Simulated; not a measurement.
# CsGeBr3: energies, forces and stress near the listed structure

Aim: see how energy, forces, stress and gap of CsGeBr3 answer to moves of single atoms, random distortions, further strains and shifts, distortions that keep the symmetry, other functionals. Nothing is relaxed unless a step says so.

Method: DFT PBE, scalar-relativistic, plane waves, PAW.

**1. Starting point**

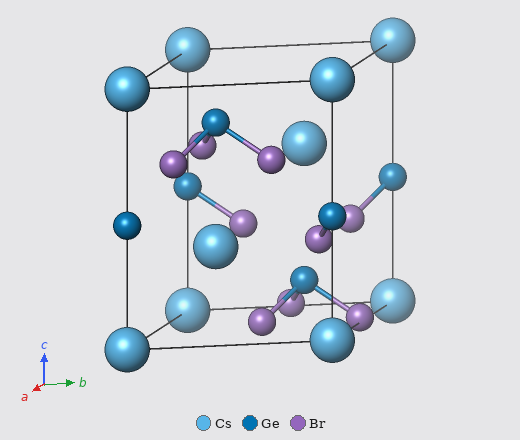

Start, viewed slightly off an axis; caesium blue, germanium blue, bromine purple. Atoms on the faces are drawn again on the opposite ones. The cell drawn here is the conventional one.

As a file:

```cif
data_structure
_symmetry_space_group_name_H-M 'P 1'
_symmetry_Int_Tables_number 1
_cell_length_a 5.6682
_cell_length_b 5.6682
_cell_length_c 5.6682
_cell_angle_alpha 88.897
_cell_angle_beta 88.897
_cell_angle_gamma 88.897
_cell_volume 182.01
loop_
_atom_site_label
_atom_site_type_symbol
_atom_site_fract_x
_atom_site_fract_y
_atom_site_fract_z
_atom_site_occupancy
Cs1 Cs 0.00130 0.00130 0.00130 1
Ge1 Ge 0.47708 0.47708 0.47708 1
Br1 Br 0.02867 0.50547 0.50547 1
Br2 Br 0.50547 0.50547 0.02867 1
Br3 Br 0.50547 0.02867 0.50547 1
```

The structure comes from the Materials Project (structure only).

**2. Functional and cell changed: PBEsol**

What differs from the listed cell: strain xx, yy, zz, yz, xz, xy = +4.4, +4.4, +4.4, +0.0, +0.0, +0.0 %.

input.yaml

```yaml
crystal:
  lattice:
    - [4.1422641774, 2.3915373379, 3.480306762]
    - [-4.1422641774, 2.3915373379, 3.480306762]
    - [0.0, -4.7830746757, 3.480306762]
  atoms:
    - { symbol: Cs, position: [0.00130404, 0.00130404, 0.00130404] }
    - { symbol: Ge, position: [0.47708291, 0.47708291, 0.47708291] }
    - { symbol: Br, position: [0.02866813, 0.50547246, 0.50547246] }
    - { symbol: Br, position: [0.50547246, 0.50547246, 0.02866813] }
    - { symbol: Br, position: [0.50547246, 0.02866813, 0.50547246] }
basis:
  ecutwfc: 420
kpoints:
  mp_grid: { grid: [6, 6, 6] }
hamiltonian:
  xc: pbesol
scf:
  occupations: { method: gaussian, width: 0.02 }
output:
  forces: true
  stress: true
  eigenvalues: true
```

The log of the run (excerpt; [...] marks lines left out):

```text
Warning: RAYON_NUM_THREADS=1 ignored (pool sized by the plan → 1); use --threads N
[...]
Pseudopotentials: kind: paw
Pseudopotential: Cs, paw, valence charge 9, recommended cutoff 420 eV (normal), Cs.paw
Pseudopotential: Ge, paw, valence charge 14, recommended cutoff 420 eV (normal), Ge.paw
Pseudopotential: Br, paw, valence charge 7, recommended cutoff 420 eV (normal), Br.paw
Functional definition: PBEsol
[...]
Crystal: 5 atoms, lattice volume = 206.863 Å³
Basis set: ecut = 420 eV, 3995 PW (Γ), exchange–correlation on 80×80×80 points (8 copies of the dense FFT grid, shifted against one another)
Bands: 27, of which v1, the nominal top of the filled ones, is band 22 counted from 1 (21 counted from 0)
Symmetry: 6 space group operations
Space group: R3m (ITA 160), of the structure as read, at distance tolerance 5.9e-5 Å
k-points: 32 of 216 (time reversal used)
[...]
SCF iter   1: F=—  HF=-18054.017233 eV  |F-HF|=—  |Δ(HF+E_count)|=         —  Δρ=1.29e-3  dr2=4.85e-3  ethr=1.77e-3  ⟨swp⟩=8.5  Hψ=4351  notcnv=0
[...]
SCF iter   7: F=-18054.015788 eV  HF=-18054.015788 eV  |F-HF|=8.73e-9  |Δ(HF+E_count)|=   1.82e-7  Δρ=1.94e-6  dr2=1.32e-8  ethr=2.27e-10  ⟨swp⟩=6.6  Hψ=3527  notcnv=0
[...]
SCF converged after 7 iterations
Free energy (F): -18054.015788 eV
[...]
E sigma→0 (E₀):  -18054.015788 eV
Fermi energy:    3.005484 eV
[...]
--- Forces (eV/Å), atoms counted from 1 ---
  atom   1  Cs     0.00000000    -0.00000000    -0.00185821
  atom   2  Ge    -0.00000000    -0.00000000    -0.61066913
  atom   3  Br     0.32596961     0.18819864     0.20417787
  atom   4  Br     0.00000000    -0.37639729     0.20417787
  atom   5  Br    -0.32596961     0.18819864     0.20417787
[...]
--- Stress (GPa, compression-positive) ---
       -2.672581       0.000000      -0.000000
        0.000000      -2.672581       0.000000
        0.000000       0.000000      -2.301561
  P = ⅓ Tr σ = -2.5489 GPa (-25.489 kbar)
--- Band table (eV; the first three rows and the last of 32) ---
  k-point 0: bands = ["-22.3605", "-22.3605", "-22.3480", "-22.3480", "-22.3412", "-18.7147", "-12.0648", "-11.5766", "-11.5766", "-5.4805", "-5.4788", "-5.4788", "-4.5817", "-1.5002", "-1.5002", "-1.0830", "0.5639", "0.5639", "0.6770", "0.7405", "0.7405", "0.7802", "5.6748", "6.6490", [...]
[...]
```

Run time: 13 s. Hardware: 1 thread of an Arm CPU, shared host; peak memory 0.45 GiB.

**3. A random distortion, cell strained**

What differs from the listed cell: strain xx, yy, zz, yz, xz, xy = -2.8, -5.1, -1.4, -1.9, +0.1, -1.2 %; atoms moved by 0.06 Å root mean square, at most 0.09 Å.

input.yaml

```yaml
crystal:
  lattice:
    - [3.832762977, 2.0630055313, 3.2479193274]
    - [-3.8802680357, 2.1568393774, 3.2399807617]
    - [0.0575099651, -4.4129396034, 3.3766375356]
  atoms:
    - { symbol: Cs, position: [-0.003044447, -0.0078412833, 0.0036553173] }
    - { symbol: Ge, position: [0.4817969804, 0.4912142987, 0.4793470936] }
    - { symbol: Br, position: [0.0284937235, 0.4974553269, 0.4994719628] }
    - { symbol: Br, position: [0.5036978238, 0.514334506, 0.0294998347] }
    - { symbol: Br, position: [0.5070566466, 0.0228378789, 0.506024337] }
basis:
  ecutwfc: 420
kpoints:
  mp_grid: { grid: [6, 6, 6] }
hamiltonian:
  xc: pbe
scf:
  occupations: { method: gaussian, width: 0.02 }
output:
  forces: true
  stress: true
  eigenvalues: true
```

The log of the run (excerpt; [...] marks lines left out):

```text
Warning: RAYON_NUM_THREADS=1 ignored (pool sized by the plan → 1); use --threads N
[...]
[... 4 set-up lines as earlier in the session ...]
Functional definition: PBE
[...]
Crystal: 5 atoms, lattice volume = 165.341 Å³
Basis set: ecut = 420 eV, 3225 PW (Γ), exchange–correlation on 80×80×80 points (8 copies of the dense FFT grid, shifted against one another)
Bands: 27, of which v1, the nominal top of the filled ones, is band 22 counted from 1 (21 counted from 0)
Symmetry: 1 space group operations
Space group: P1 (ITA 1), of the structure as read, at distance tolerance 5.5e-5 Å
k-points: 112 of 216 (time reversal used)
[...]
SCF iter   1: F=—  HF=-18320.755861 eV  |F-HF|=—  |Δ(HF+E_count)|=         —  Δρ=1.13e-3  dr2=4.01e-3  ethr=1.77e-3  ⟨swp⟩=8.4  Hψ=15736  notcnv=0
[...]
SCF iter   6: F=-18320.754575 eV  HF=-18320.754574 eV  |F-HF|=2.27e-8  |Δ(HF+E_count)|=   6.66e-7  Δρ=4.70e-6  dr2=4.56e-8  ethr=2.27e-10  ⟨swp⟩=5.3  Hψ=15480  notcnv=0
[...]
SCF converged after 6 iterations
Free energy (F): -18320.754575 eV
[...]
E sigma→0 (E₀):  -18320.754575 eV
Fermi energy:    5.691433 eV
[...]
--- Forces (eV/Å), atoms counted from 1 ---
  atom   1  Cs    -0.02549734     0.05617070     0.02917512
  atom   2  Ge     0.24171706    -0.03369324     0.44634874
  atom   3  Br    -0.46523872    -0.36182589    -0.21994317
  atom   4  Br     0.09082647     0.45596977    -0.21004477
  atom   5  Br     0.15819671    -0.11660885    -0.04555418
[...]
--- Stress (GPa, compression-positive) ---
        3.402628       0.611278       0.427580
        0.611278       3.699874       0.421370
        0.427580       0.421370       2.610062
  P = ⅓ Tr σ = 3.2375 GPa (32.375 kbar)
--- Band table (eV; the first three rows and the last of 112) ---
[... band rows left out ...]
[...]
```

It took 42 s on 1 thread of an Arm CPU, shared host; peak memory 0.63 GiB.

**4. A single atom displaced**

The change: atom 4 (Br) moved by 0.15 Å.

input.yaml

```yaml
crystal:
  lattice:
    - [3.9692828316, 2.2916665113, 3.3349688208]
    - [-3.9692828316, 2.2916665113, 3.3349688208]
    - [0.0, -4.5833330226, 3.3349688208]
  atoms:
    - { symbol: Cs, position: [0.00130404, 0.00130404, 0.00130404] }
    - { symbol: Ge, position: [0.47708291, 0.47708291, 0.47708291] }
    - { symbol: Br, position: [0.02866813, 0.50547246, 0.50547246] }
    - { symbol: Br, position: [0.4973560066, 0.5280391313, 0.0168896013] }
    - { symbol: Br, position: [0.50547246, 0.02866813, 0.50547246] }
basis:
  ecutwfc: 420
kpoints:
  mp_grid: { grid: [6, 6, 6] }
hamiltonian:
  xc: pbe
scf:
  occupations: { method: gaussian, width: 0.02 }
output:
  forces: true
  stress: true
  eigenvalues: true
```

The log of the run (excerpt; [...] marks lines left out):

```text
Warning: RAYON_NUM_THREADS=1 ignored (pool sized by the plan → 1); use --threads N
[...]
[... 5 set-up lines as earlier in the session ...]
[...]
Crystal: 5 atoms, lattice volume = 182.015 Å³
Basis set: ecut = 420 eV, 3569 PW (Γ), exchange–correlation on 80×80×80 points (8 copies of the dense FFT grid, shifted against one another)
Bands: 27, of which v1, the nominal top of the filled ones, is band 22 counted from 1 (21 counted from 0)
[... 1 set-up line as earlier in the session ...]
Space group: P1 (ITA 1), of the structure as read, at distance tolerance 5.7e-5 Å
k-points: 112 of 216 (time reversal used)
[...]
SCF iter   1: F=—  HF=-18320.962832 eV  |F-HF|=—  |Δ(HF+E_count)|=         —  Δρ=9.59e-4  dr2=2.95e-3  ethr=1.77e-3  ⟨swp⟩=8.3  Hψ=15276  notcnv=0
[...]
SCF iter   6: F=-18320.961593 eV  HF=-18320.961593 eV  |F-HF|=3.19e-8  |Δ(HF+E_count)|=   3.38e-7  Δρ=3.39e-6  dr2=2.87e-8  ethr=2.27e-10  ⟨swp⟩=6.9  Hψ=14520  notcnv=0
[...]
SCF converged after 6 iterations
Free energy (F): -18320.961593 eV
[...]
E sigma→0 (E₀):  -18320.961593 eV
Fermi energy:    4.547413 eV
[...]
--- Forces (eV/Å), atoms counted from 1 ---
  atom   1  Cs    -0.02104418     0.00404508    -0.00055859
  atom   2  Ge    -0.04880247     0.11013028     0.13178302
  atom   3  Br    -0.09251720    -0.05131479    -0.07604987
  atom   4  Br     0.09752352    -0.06057484    -0.00128976
  atom   5  Br     0.06483649    -0.00227970    -0.05388018
[...]
--- Stress (GPa, compression-positive) ---
        0.786483       0.084018      -0.042592
        0.084018       0.455507       0.165395
       -0.042592       0.165395       0.706934
  P = ⅓ Tr σ = 0.6496 GPa (6.496 kbar)
--- Band table (eV; the first three rows and the last of 112) ---
[... band rows left out ...]
[...]
```

Wall time 40 s (1 thread of an Arm CPU, shared host); peak memory 0.66 GiB.

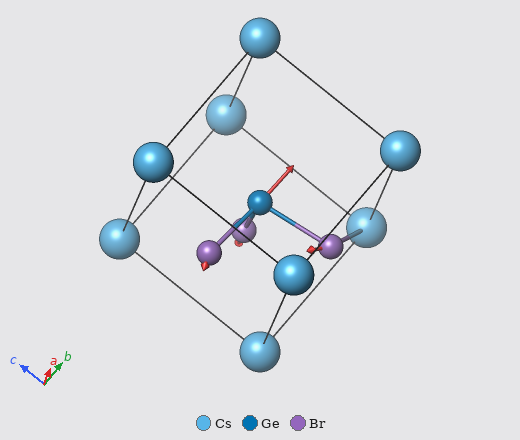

The distorted cell with the forces as red arrows; the longest stands for 0.18 eV/Å.

**5. A distortion of lower symmetry**

What differs from the listed cell: strain xx, yy, zz, yz, xz, xy = +3.3, +2.0, -3.4, +1.5, +2.6, +1.1 %; atoms moved by 0.15 Å root mean square, at most 0.17 Å.

input.yaml

```yaml
crystal:
  lattice:
    - [4.2082730116, 2.4296205181, 3.3591076964]
    - [-3.9887723496, 2.3461068073, 3.1552453302]
    - [0.0374253359, -4.6274546117, 3.1552890202]
  atoms:
    - { symbol: Cs, position: [-0.0077994457, 0.0117990774, 0.0117990774] }
    - { symbol: Ge, position: [0.5028274837, 0.4872275871, 0.4872275871] }
    - { symbol: Br, position: [0.0580408195, 0.5000831583, 0.5000831583] }
    - { symbol: Br, position: [0.4824655712, 0.502257422, 0.0166327553] }
    - { symbol: Br, position: [0.4824655712, 0.0166327553, 0.502257422] }
basis:
  ecutwfc: 420
kpoints:
  mp_grid: { grid: [6, 6, 6] }
hamiltonian:
  xc: pbe
scf:
  occupations: { method: gaussian, width: 0.02 }
output:
  forces: true
  stress: true
  eigenvalues: true
```

The log of the run (excerpt; [...] marks lines left out):

```text
Warning: 1 symmetry operations that the atoms keep within the bar at which the run's group was sought (crystal.symmetry.tolerance 1.0e-5, or twice it) were not taken beside the 1 unitary ones that the detection took (of a slab, those that keep its plane). If the more symmetric cell is [...]
Warning: RAYON_NUM_THREADS=1 ignored (pool sized by the plan → 1); use --threads N
[...]
[... 5 set-up lines as earlier in the session ...]
[...]
Crystal: 5 atoms, lattice volume = 185.169 Å³
Basis set: ecut = 420 eV, 3625 PW (Γ), exchange–correlation on 80×80×80 points (8 copies of the dense FFT grid, shifted against one another)
Bands: 27, of which v1, the nominal top of the filled ones, is band 22 counted from 1 (21 counted from 0)
[... 1 set-up line as earlier in the session ...]
[...]
SCF iter   6: F=-18320.870499 eV  HF=-18320.870499 eV  |F-HF|=4.32e-8  |Δ(HF+E_count)|=   2.72e-7  Δρ=4.21e-6  dr2=4.29e-8  ethr=2.27e-10  ⟨swp⟩=3.3  Hψ=13432  notcnv=0
the search or the solves at the SCF's close seem to have found levels that the self-consistency loop had missed (the run counts 1). By its estimate they hold under 1e-12 electrons; where the run keeps them, the occupations were computed again with them
[...]
SCF converged after 6 iterations
Free energy (F): -18320.870499 eV
[...]
E sigma→0 (E₀):  -18320.870499 eV
Fermi energy:    4.077603 eV
[...]
--- Forces (eV/Å), atoms counted from 1 ---
  atom   1  Cs     0.03896621     0.02249698    -0.03024219
  atom   2  Ge    -0.18771494    -0.10835686    -0.35770742
  atom   3  Br    -0.04890982    -0.02825471     0.02140410
  atom   4  Br     0.14396968    -0.02115956     0.18325137
  atom   5  Br     0.05365643     0.13525592     0.18324588
[...]
--- Stress (GPa, compression-positive) ---
       -0.163482      -0.126024      -0.621045
       -0.126024      -0.018034      -0.358386
       -0.621046      -0.358386       0.233369
  P = ⅓ Tr σ = 0.0173 GPa (0.173 kbar)
--- Band table (eV; the first three rows and the last of 112) ---
[... band rows left out ...]
[...]
```

Wall time 55 s (1 thread of an Arm CPU, shared host); peak memory 0.68 GiB.

[end of part 1 of 2]
